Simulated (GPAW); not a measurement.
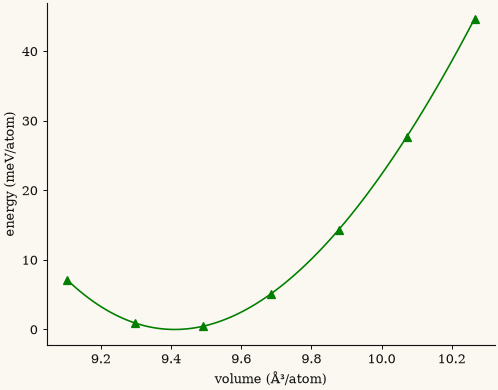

The picture above shows the energy against volume for CoO, space group Fm-3m (No. 225).

Structure:
```xyz
2
Lattice="3.0144 0.0000 0.0000 1.5072 2.6105 0.0000 1.5072 0.8702 2.4612" Properties=species:S:1:pos:R:3 pbc="T T T"
Co    0.0000    0.0000    0.0000
O     3.0144    1.7404    1.2306
```

How it was computed, with GPAW 26.7.0: PAW DFT in plane waves, on a grid or in atomic orbitals, collinear spins; energies at scaled volumes of the given cell, shape and fractions fixed, counted from the fit's minimum, third-order Birch-Murnaghan fit. Level: r2SCAN, collinear spin.

k mesh 9×9×9; occupations Fermi–Dirac; smearing width 0.05 eV; potentials GPAW PAW data sets (gpaw data 1.2.1); wave cutoff 800 eV; program settings basis pw.

From this curve and the settings, what does the calculation give for the pressure at the same points?

The pressure falls from 7.21 GPa at volume 9.10 Å³/atom to −15.88 GPa at 10.27 Å³/atom, and changes sign near 9.39 Å³/atom.

```
volume (Å³/atom)  pressure (GPa)
            9.10            7.21
            9.30            2.19
            9.49           -2.29
            9.68           -6.29
            9.88           -9.86
           10.07          -13.03
           10.27          -15.88
```

Limits of the calculation: the fit and the printed pressures don't fully agree, or the minimum lies near the end of the range.

The r2SCAN equation of state behind this (2 atoms in its input) took 8.7 min of wall time on one thread of Arm Neoverse V1. The host was shared with other jobs, which can slow a run.
